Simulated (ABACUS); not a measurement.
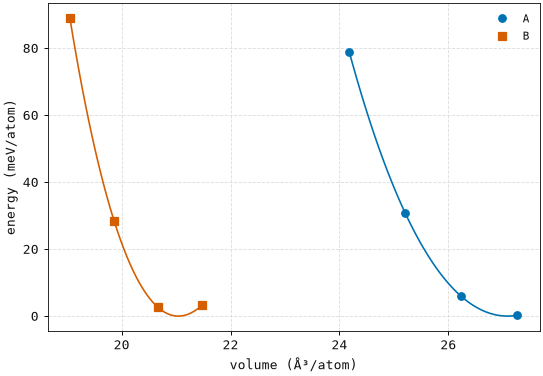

The figure compares two calculations of the energy against volume, each curve from its own zero. The first is for PtSe₂, space group P-3m1 (No. 164).

The cell holds 3 atoms.

Method: DFT in plane waves or numerical atomic orbitals with pseudopotentials, no spin polarisation; energies at scaled volumes of the given cell, shape and fractions fixed, counted from the fit's minimum, third-order Birch-Murnaghan fit (ABACUS 3.10.1). Level: r2SCAN.

| setting | value |
| --- | --- |
| k mesh | 5×5×3 |
| occupations | Fermi–Dirac |
| smearing width | 0.05 eV |
| potentials | SG15 ONCV 1.2 PBE |
| wave cutoff | 1374 eV |
| density cutoff | 5497 eV |
| program settings | basis pw |

In the second, Pt is replaced by Sn on all its sites, which gives SnSe₂ in the same structure.

Which of A and B is the second calculation, and what did the change do?

A. The equilibrium volume rises from 21.04 to 27.09 Å³/atom (+29 %) and the bulk modulus falls from 121 to 67 GPa (−45 %).

For PtSe₂, limits of the calculation: spin-orbit coupling left out, heavy elements; shape and atomic fractions are frozen while scaling, which makes layered, chain and framework solids too stiff.

For SnSe₂, limits of the calculation: shape and atomic fractions are frozen while scaling, which makes layered, chain and framework solids too stiff.

V0 and the bulk modulus come from third-order Birch–Murnaghan fits.

Timing: 10 timed runs behind this (r2SCAN equation of state; inputs of 3 atoms) needed 10 s to 3.3 min of wall time each (median 45 s), on 4 MPI ranks of AMD EPYC 9R45 (Zen 5) or Intel Xeon Platinum 8375C (Ice Lake). Launch command: `OMP_NUM_THREADS=1 mpirun -np 4 abacus > log`. The hosts were shared with other jobs.
